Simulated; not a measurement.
# V_O (+1) in a 48-atom cell of ThGeO4 (I4_1/amd), part 2 of 2

Aim: the structure, spin and electronic states of V_O in ThGeO4 (I4_1/amd) with charge +1. The model is a cell of 48 host atoms with 1 O taken out.

Plane-wave PAW DFT, PBEsol; relaxation and single points of a defect supercell at fixed charge in a uniform background.

So far: Starting point; Relaxation, PBEsol.

### Step 3. Levels and charges at this geometry

Level of this step: plane-wave PAW DFT, PBEsol; single point of a charged defect supercell on the structure relaxed with PBEsol.

The relaxed structure is kept and the sampling changed to a 2×2×2 shifted mesh. This run also reports how far each state near the gap is spread, and the spin density at the nuclei.

The sampling is now a 2×2×2 shifted mesh.

The input, qp1_M1.point/input.yaml:

```yaml
crystal:
  checkpoint: "../qp1_M1.relax.run"
  host: checkpoint
total_charge: 1
basis:
  ecutwfc: 420
  xc_grid: 2
hamiltonian:
  xc: pbesol
kpoints:
  mp_grid: { grid: [2, 2, 2], shift: [0.5, 0.5, 0.5] }
magnetization:
  spin_polarized: true
  initial_magnetization: 1
  spin_locking: { lock_magnetization: hard }
scf:
  occupations: { method: fermi_dirac, width: 0.01 }
  max_iter: 60
output:
  forces: true
  eigenvalues: true
  charged_corrections:
    epsilon: [3.93, 3.93, 4.27]
    static_epsilon: [14.55, 14.55, 13.71]
    defect_position: [0.319172, 0.501795, 0.498205]
  eigenstates: { localisation: true }
  populations: true
  efg: {}
checkpoint:
  read: "../qp1_M1.relax.run"
  write: "../qp1_M1.point.run"
  compress: false
  write_wavefunctions: false
  write_every: 100000
```

Started as:

```bash
dft run input.yaml --threads 4 --pin off --max-ram 7536MiB --backend cpu --events-out ev --progress --plain --runs-dir out
```

Numbers of over 12 decimals in the logs are rounded to 6 here.

Output:

```text
[...]
crystal.checkpoint: the structure is that of <dir>, a `relax` run, at its step 6: its result, under pbesol at a charge of 1 e; 47 atoms read, 0 with a starting moment; crystal.structure_sha256 for this input is
Th: projections on atomic orbitals take those of the free atom [Xe 4f14 5d10] 5f0 6s2 6p6 6d2 7s2, of charge +0.00 (hamiltonian.pseudopotentials.projection_atoms); [...]
Th: output.efg is read without spin–orbit coupling, which moves field gradients at and beside such atoms by some per cent and up to a factor of two; PAW files take it under magnetization.noncollinear and magnetization.spin_orbit
[...]
Crystal: 47 atoms, lattice volume = 684.155 Å³
Basis set: ecut = 420 eV, 13357 PW (Γ), exchange–correlation on 144×144×144 points (8 copies of the dense FFT grid, shifted against one another)
Bands: 244, of which v1, the nominal top of the filled ones, is band 197 counted from 1 (196 counted from 0)
Symmetry: 1 space group operations
[...]
k-points: 4 of 8 (time reversal used)
[...]
Starting moments: Σ|m| = 1 μB on 47 of 47 sites; this step starts from the density that it was given
[...]
SCF iter   8: F=-155924.874079 eV  HF=-155924.874079 eV  |F-HF|=2.21e-9  |Δ(HF+E_count)|=   5.06e-9  Δρ=4.63e-7 (↑4.63e-7 ↓4.44e-7)  dr2=4.49e-9  dr2_m=2.26e-10  M=1.000 μB ∫|m|=1.053 μB  ethr=1.09e-11  ⟨swp⟩=3.8  Hψ=5222  notcnv=0
SCF 1 converged in 8 iterations: F = -155924.874079 eV  dr2 = 4.49e-9
[...]
SCF converged after 8 iterations
Stability checked in part: among states of this total moment the steps that led to this state did not find it unstable. No probe was made; neither looks for a lower state of another moment (fixed_total_moment; see scf.lower_state_search)
Magnetization: 1.0000 μB (197.0000 up, 196.0000 down)
Absolute magnetization: 1.0561 μB (∫|ρ↑−ρ↓|, with the PAW one-centre terms)
[...]
Per-site moments (μB) at R_I (Å): [(5.878090669443291e-5, 0.967125), (0.00604637, 0.939812), (6.002064133018029e-5, 0.967093), [... 44 left out ...]
Free energy (F): -155924.874079 eV
[...]
Internal energy: -155924.874079 eV  (E = F + TS)
E sigma→0 (E₀):  -155924.874079 eV
Fermi energy:    8.971382 (↑ 10.163493, ↓ 8.488513) eV
[...]
--- Forces (eV/Å), atoms counted from 1 ---
  atom   1  Th    -0.00962045     0.00883389    -0.00029146
  atom   2  Th     0.00023832    -0.00658731     0.03617294
  [... 2 atoms left out ...]
  atom   5  Th     0.00079865     0.05389090     0.00378392
  [... 9 atoms left out ...]
  atom  15  Ge     0.00060572    -0.07241400    -0.05821372
  [... 3 atoms left out ...]
  atom  19  O      0.00014140     0.05239184    -0.05293312
  [... 1 atom left out ...]
  atom  21  O      0.00257968     0.00789831    -0.01840364
  atom  22  O     -0.01367022    -0.00916237    -0.01073491
  [... 2 atoms left out ...]
  atom  25  O      0.01365801    -0.00818895    -0.01057111
  [... 7 atoms left out ...]
  atom  33  O      0.02301687     0.00985092     0.05840257
  [... 6 atoms left out ...]
  atom  40  O     -0.00007528    -0.00980170    -0.00166618
  [... 5 atoms left out ...]
  atom  46  O     -0.02330212     0.01000139     0.05863829
  [... 1 atom left out ...]
  max |Σ_I F_I| component: 1.95e-5 eV/Å
--- PAW observables at the nuclei: V_zz in 10²¹ V/m², potentials from the cell's mean, atoms counted from 1 ---
  [... 2 lines on atoms farther from the defect left out ...]
  atom   2  Th V_zz =   +41.475224   η = 0.0151   by run symmetry: allowed
            electrostatic potential = -20414.693460 V   contact ρ = 31035306.353649 e/Å³   contact ρ_s (e/Å³): all electrons -0.038913, valence +0.003565
  [... 4 lines on atoms farther from the defect left out ...]
  atom   5  Th V_zz =   +61.773889   η = 0.2153   by run symmetry: allowed
[...]
atom  15  Ge V_zz =    -5.861092   η = 0.6433   by run symmetry: allowed
[...]
atom  19  O  V_zz =    +9.464554   η = 0.3079   by run symmetry: allowed
[...]
atom  21  O  V_zz =    +8.426303   η = 0.2243   by run symmetry: allowed
[...]
atom  22  O  V_zz =    +8.272548   η = 0.0569   by run symmetry: allowed
[...]
atom  25  O  V_zz =    +8.269841   η = 0.0565   by run symmetry: allowed
[...]
atom  33  O  V_zz =    +8.507507   η = 0.1297   by run symmetry: allowed
[...]
atom  40  O  V_zz =    +9.325313   η = 0.2049   by run symmetry: allowed
[...]
atom  46  O  V_zz =    +8.504789   η = 0.1298   by run symmetry: allowed
[...]
F Makov-Payne    = n/a  (the rows are of the electrons' constant alone; dft place-levels tells what screens the charge)
[...]
--- Band table (eV; the first three rows and the last of 8) ---
[...]
[... further k-points left out ...]
--- Löwdin populations: 47 sites ---
  site symbol       q [e]    m [muB]
     0     Th     10.7870     0.0006
     1     Th     10.8420     0.0449
  [... 2 atoms left out ...]
     4     Th     10.8044     0.0604
  [... 9 atoms left out ...]
    14     Ge     12.8871     0.4493
  [... 3 atoms left out ...]
    18      O      6.5779     0.1252
  [... 1 atom left out ...]
    20      O      6.6124     0.0040
    21      O      6.6071     0.0066
  [... 2 atoms left out ...]
    24      O      6.6071     0.0066
  [... 7 atoms left out ...]
    32      O      6.5725     0.0945
  [... 6 atoms left out ...]
    39      O      6.6124     0.0003
  [... 5 atoms left out ...]
    45      O      6.5725     0.0946
  [... 1 atom left out ...]
  spilling = 0.003894 (of n_electrons = 393.000000)
```

It took 1.9 min on 4 threads of Arm Neoverse V1, shared host; peak memory 3.6 GiB.

Under PBEsol at a 2×2×2 shifted mesh the largest force component on this structure is 0.07 eV/Å.

From eigenstates.tsv, first k-point; energies on the run's zero. The participation number counts the atoms that a state is spread over, of 47; bands count from 0.

```csv
spin,band,energy (eV),occupation,participation,largest share on,share
down,190,7.242,1.00,27.6,O34,0.08
down,191,7.276,1.00,23.4,O43,0.10
down,192,7.337,1.00,25.4,O21,0.09
down,193,7.365,1.00,25.6,O23,0.08
down,194,7.481,1.00,19.8,O24,0.08
down,195,7.522,1.00,12.2,O41,0.11
down,196,9.404,0.00,4.7,Ge15,0.41
down,197,11.841,0.00,37.9,Ge12,0.06
down,198,12.412,0.00,16.4,Th5,0.19
down,199,12.486,0.00,18.9,Th5,0.12
down,200,12.640,0.00,19.8,Th8,0.10
up,191,7.268,1.00,23.7,O43,0.09
up,192,7.321,1.00,22.8,O21,0.10
up,193,7.354,1.00,25.3,O23,0.08
up,194,7.474,1.00,18.0,O24,0.09
up,195,7.519,1.00,12.0,O41,0.11
up,196,8.502,1.00,5.1,Ge15,0.38
up,197,11.787,0.00,34.5,Th5,0.07
up,198,12.317,0.00,13.4,Th5,0.22
up,199,12.474,0.00,21.5,Th5,0.10
up,200,12.612,0.00,19.3,Th2,0.10
up,201,12.685,0.00,10.3,Th5,0.24
```

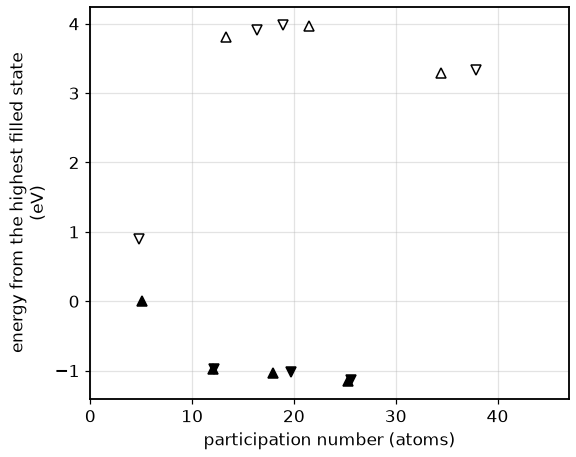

States next to the filling edge at the first k-point: energy against spread. Filled marks are occupied, open marks empty; triangles up and down are the spins.

Under PBEsol at the first k-point of a 2×2×2 shifted mesh, the highest filled state is spin up, spread over 5 of 47 atoms, and the lowest empty one, 0.90 eV above it, is spin down, spread over 5 of 47 atoms.

Valence electrons by atom (Löwdin), nearest atoms first, with the excess over far atoms of the same element, which can also hold differences between inequivalent host sites (the log counts sites from 0):

```csv
atom,distance from the centre (Å),electrons,excess
Ge15,1.74,12.887,0.373
Th5,2.46,10.804,0.019
O19,2.58,6.578,-0.024
Th2,2.60,10.842,0.057
O40,2.63,6.612,0.010
O33,3.01,6.573,-0.029
O46,3.01,6.573,-0.029
O25,3.01,6.607,0.005
```

The largest moments in the atoms' spheres: O19 0.11, O46 0.08, O33 0.08, Ge15 0.07, Th7 0.01, Th5 0.01 μB.

Isotropic hyperfine couplings from the contact spin densities (Fermi contact term with core polarisation, no dipolar part), the largest:

```csv
atom,isotope,distance from the centre (Å),contact spin density (e/Å³),A (MHz)
Ge15,73Ge,1.74,13.3,-307.2
O19,17O,2.58,0.382,-34.3
Th7,229Th,4.96,1.52,32.5
O33,17O,3.01,0.261,-23.4
O46,17O,3.01,0.261,-23.4
Th5,229Th,2.46,0.889,19.0
Th4,229Th,4.61,0.349,7.5
O31,17O,6.51,0.0457,-4.1
O17,17O,4.60,0.0372,-3.3
O37,17O,4.49,0.0244,-2.2
```

### Step 4. A twin run

The first relaxation is repeated from another random start, with a change in its input.

The input, qp1_M1.try0/input.yaml:

```yaml
crystal:
  lattice:
    - [0.0, 7.23753662, 6.53044721]
    - [7.23753662, 0.0, 6.53044721]
    - [7.23753662, 7.23753662, 0.0]
  atoms:
    - { symbol: Th, position: [0.0, 0.0, 0.5] }
    - { symbol: Th, position: [0.25, 0.25, 0.75] }
    - { symbol: Th, position: [0.5, 0.5, 0.0] }
[... 2 atom lines left out ...]
    - { symbol: Th, position: [0.375, 0.875, 0.625] }
[... 9 atom lines left out ...]
    - { symbol: Ge, position: [0.75, 0.75, 0.75] }
[... 3 atom lines left out ...]
    - { symbol: O, position: [0.75179468, 0.56917169, 0.93082831] }
[... 1 atom line left out ...]
    - { symbol: O, position: [0.37679468, 0.69417169, 0.12320532] }
    - { symbol: O, position: [0.62679468, 0.94417169, 0.37320532] }
[... 2 atom lines left out ...]
    - { symbol: O, position: [0.44417169, 0.12679468, 0.55582831] }
    - { symbol: O, position: [0.69417169, 0.37679468, 0.80582831] }
[... 6 atom lines left out ...]
    - { symbol: O, position: [0.49820532, 0.68082831, 0.50179468] }
[... 6 atom lines left out ...]
    - { symbol: O, position: [0.05582831, 0.37320532, 0.62679468] }
[... 5 atom lines left out ...]
    - { symbol: O, position: [0.68082831, 0.49820532, 0.31917169] }
    - { symbol: O, position: [0.93082831, 0.74820532, 0.56917169] }
  supercell: [1, 1, 1]
  defects: [{ vacancy: 29 }]
total_charge: 1
basis:
  ecutwfc: 420
  xc_grid: 2
hamiltonian:
  xc: pbesol
kpoints:
  mp_grid: { grid: [1, 1, 1] }
magnetization:
  spin_polarized: true
  initial_magnetization: 3
  spin_locking: { lock_magnetization: hard }
scf:
  occupations: { method: fixed }
  max_iter: 60
output:
  forces: true
  charged_corrections:
    epsilon: [3.93, 3.93, 4.27]
    static_epsilon: [14.55, 14.55, 13.71]
    defect_position: [0.319172, 0.501795, 0.498205]
relax:
  f_tol: 0.02
  max_steps: 40
  random_displacement: { amplitude: 0.05, seed: 6569 }
```

Output:

```text
[...]
Crystal: 47 atoms, lattice volume = 684.155 Å³
Basis set: ecut = 420 eV, 13357 PW (Γ), exchange–correlation on 144×144×144 points (8 copies of the dense FFT grid, shifted against one another)
Bands: 245, of which v1, the nominal top of the filled ones, is band 197 counted from 1 (196 counted from 0)
Symmetry: 1 space group operations
k-points: 1
[...]
Starting moments: Σ|m| = 3 μB on 47 of 47 sites
[...]
SCF iter   1: F=—  HF=-155929.872502 eV  |F-HF|=—  |Δ(HF+E_count)|=         —  Δρ=3.48e-2 (↑3.32e-2 ↓3.48e-2)  dr2=4.17e1  dr2_m=4.43e-1  M=3.000 μB ∫|m|=3.112 μB  β_m=0.30  ethr=3.10e-3  ⟨swp⟩=3.0  Hψ=1510  notcnv=0  defer=76
[...]
SCF iter  18: F=-155919.284579 eV  HF=-155919.284579 eV  |F-HF|=3.19e-7  |Δ(HF+E_count)|=   1.09e-7  Δρ=6.59e-6 (↑1.91e-6 ↓6.59e-6)  dr2=4.80e-7  dr2_m=6.96e-8  M=3.000 μB ∫|m|=3.089 μB  ethr=5.74e-10  ⟨swp⟩=2.5  Hψ=884  notcnv=0
SCF 1 converged in 18 iterations: F = -155919.284579 eV  dr2 = 4.80e-7
[...]
relax step   1: F+E_penalty+E_count = -155919.28457876 eV  Δ(F+E_penalty+E_count) = +0.000e0 eV  max|allowed force component| = 3.280e0 eV/Å  Δτ_max = 0.0000 Å  (18 SCF iters, dr2 threshold 1.00e-5 eV, accepted)
[...]
relax step   2: F+E_penalty+E_count = -155920.36567231 eV  Δ(F+E_penalty+E_count) = -1.081e0 eV  max|allowed force component| = 1.792e0 eV/Å  Δτ_max = 0.1909 Å  (14 SCF iters, dr2 threshold 1.00e-4 eV, accepted)
[...]
relax step   5: F+E_penalty+E_count = -155920.83359150 eV  Δ(F+E_penalty+E_count) = -5.479e-2 eV  max|allowed force component| = 1.137e-1 eV/Å  Δτ_max = 0.0634 Å  (15 SCF iters, dr2 threshold 6.02e-5 eV, accepted)
[...]
relax step   9: F+E_penalty+E_count = -155920.83840504 eV  Δ(F+E_penalty+E_count) = -4.180e-4 eV  max|allowed force component| = 1.094e-2 eV/Å  Δτ_max = 0.0094 Å  (16 SCF iters, accepted)
NSCF: frozen V_eff on 1 k-points
[...]
SCF converged after 16 iterations
[...]
Magnetization: 3.0000 μB (198.0000 up, 195.0000 down)
Absolute magnetization: 3.0746 μB (∫|ρ↑−ρ↓|, with the PAW one-centre terms)
[...]
Per-site moments (μB) at R_I (Å): [(0.020728, 0.967053), (0.019799, 0.941186), (0.021316, 0.967106), [... 44 left out ...]
Free energy (F): -155920.838405 eV
[...]
Internal energy: -155920.838405 eV  (E = F + TS)
E sigma→0 (E₀):  -155920.838405 eV
Fermi energy:    9.547885 (↑ 11.465383, ↓ 7.612707) eV
[...]
--- Forces (eV/Å), atoms counted from 1 ---
  atom   1  Th    -0.00289691     0.00094657    -0.00074392
  atom   2  Th     0.00145177     0.00444654     0.00661828
  [... 2 atoms left out ...]
  atom   5  Th     0.00117540    -0.00061395     0.00448650
  [... 9 atoms left out ...]
  atom  15  Ge     0.00046687     0.00177039    -0.00115919
  [... 3 atoms left out ...]
  atom  19  O      0.00012643     0.00038579     0.00044962
  [... 1 atom left out ...]
  atom  21  O     -0.00224121    -0.00006794     0.00304775
  [... 3 atoms left out ...]
  atom  25  O      0.00102269    -0.00004058     0.00134486
  atom  26  O      0.00360433    -0.00013238     0.00084819
  [... 6 atoms left out ...]
  atom  33  O     -0.00002372     0.00231229     0.00136094
  [... 6 atoms left out ...]
  atom  40  O      0.00004786     0.00035173     0.00411909
  [... 5 atoms left out ...]
  atom  46  O     -0.00075319     0.00171250     0.00129237
  [... 1 atom left out ...]
  max |Σ_I F_I| component: 1.97e-6 eV/Å
[...]
--- Band table (eV) ---
[...]
--- Relaxed structure (9 steps of the walk, 8 accepted, 0 SCFs on fresh bases) ---
  F+E_penalty+E_count = -155920.83840504 eV   max|allowed force component| = 1.094e-2 eV/Å
  atoms:
    - { symbol: Th, position: [-0.001585, 0.001057, 0.499972] }
    - { symbol: Th, position: [0.248382, 0.239467, 0.760359] }
    [... 2 atoms left out ...]
    - { symbol: Th, position: [0.113460, 0.633670, 0.366233] }
    [... 9 atoms left out ...]
    - { symbol: Ge, position: [0.496025, 0.502724, 0.496700] }
    [... 3 atoms left out ...]
    - { symbol: O, position: [0.494561, 0.321110, 0.679272] }
    [... 1 atom left out ...]
    - { symbol: O, position: [0.126626, 0.446709, 0.866118] }
    [... 3 atoms left out ...]
    - { symbol: O, position: [0.197843, 0.864345, 0.314933] }
    - { symbol: O, position: [0.439025, 0.134788, 0.552240] }
    [... 6 atoms left out ...]
    - { symbol: O, position: [0.497933, 0.681035, 0.501519] }
    [... 6 atoms left out ...]
    - { symbol: O, position: [0.070743, 0.384371, 0.615496] }
    [... 5 atoms left out ...]
    - { symbol: O, position: [0.682602, 0.496930, 0.319987] }
    [... 1 atom left out ...]
```

Run time: 1.9 min. Hardware: 4 threads; peak memory 1.4 GiB.

The change under test: higher spin. Keys that steer the run, such as step limits, occupations and the start, can differ too, as the input shows.

Step by step:

```csv
step,energy less that of the first step (eV),largest force component (eV/Å)
1,0.0000,3.2796
2,-1.0811,1.7921
3,-1.4802,0.7301
4,-1.4942,0.6022
5,-1.5490,0.1137
6,-1.5494,0.1833
7,-1.5534,0.0291
8,-1.5496,0.0421
9,-1.5538,0.0109
```

Relaxation step 8 was tried and not accepted.

The atoms that moved most (Å, from the sites as typed, ahead of the random displacement, the mean shift of all atoms taken out):

```csv
atom,dx,dy,dz,length
O40,0.000,0.038,0.172,0.176
Th5,0.000,-0.136,-0.017,0.137
O25,-0.023,0.104,-0.055,0.120
Th2,0.000,0.075,-0.077,0.108
Ge12,-0.001,0.074,0.054,0.091
O22,0.022,0.069,-0.053,0.090
O26,0.033,-0.052,0.021,0.065
O19,0.004,-0.052,-0.033,0.062
```

With the change (higher spin) the relaxation ends 3.948 eV above the first.

From the caveats of place-levels on the PBEsol run of this state at a 2×2×2 shifted mesh, each cut to its opening words:

- charge +1 (1 μB): the far atoms show a dipole or second moment of the defect's charge, for which the correction takes or leaves out 1.245 eV: further moments aren't read, and [...]
- charge +1 (1 μB): its displacements don't fall off away from the defect: farther atoms stand 0.029 Å off the host's places

The relaxation ends 33 meV an atom lower than the displaced start, with a largest force component of 0.011 eV/Å.

### Step 5. What came out

```json
{"charge": "+1", "total moment": "1.00 μB, locked in the input", "energy gained in the first finished relaxation of this state as set up": "1.29 eV, from the randomly displaced start", "largest displacement from the ideal sites": "0.13 Å", "atoms nearest to the centre": "Ge 1.74, Th 2.46, O 2.58, Th 2.60, O 2.63, O 3.01, O 3.01, O 3.01, O 3.02, O 3.03, O 3.03 Å", "highest filled state at the first k-point": "spin up, spread over 5 of 47 atoms", "lowest empty state at the first k-point": "0.90 eV above it, spin down, spread over 5 of 47 atoms", "largest contact hyperfine coupling": "-307 MHz (73Ge, Ge15)"}
```

In words: At charge +1 the cell relaxes by 1.29 eV from its start (a figure that depends in part on that start) in its first finished relaxation; after the last one (PBEsol) atoms stand up to 0.13 Å from the ideal sites; at the first k-point the highest filled state is spread over 5 of 47 atoms and the lowest empty one lies 0.90 eV above it. place-levels (PBEsol) holds charge +1 at 1 μB, and puts (+2/+1) at 1.90 eV (no change of the lowest state) and (+1/0) at 1.12 eV (no change of the lowest state) above the valence top, with a gap of 3.90 eV. The energy fell by 1.290 eV from the randomly displaced start; against the sites as typed, Th2 ends farthest off, by 0.13 Å, once the mean shift is taken out. Against a neutral run at the same places, place-levels reads the difference in charge as narrow (0.96 Å where it is widest against the cell, wide from 1.40 Å); the carrier so read can be that of either run. With the change (higher spin) the relaxation ends 3.948 eV above the first. Keep in mind: PBEsol makes the gap too small and tends to spread out bound carriers; spin–orbit coupling, which can matter with heavy atoms, is left out.

[Logs are printed without paths, hosts, clocks, repeated set-up lines and the standing remarks that a program may print on its own settings, such as how far it seeks lower states.]

[Hosts, paths, dates, database ids (printed as entryN), source tags and the programs' standing remarks are cut or masked in the printed files.]

[A defect's name tells the site on which it was built; relaxed atoms can leave that site.]

[For some hosts the program warned that the k-mesh of the response run may be too coarse for force constants and the static dielectric constant; such warnings are not shown here.]
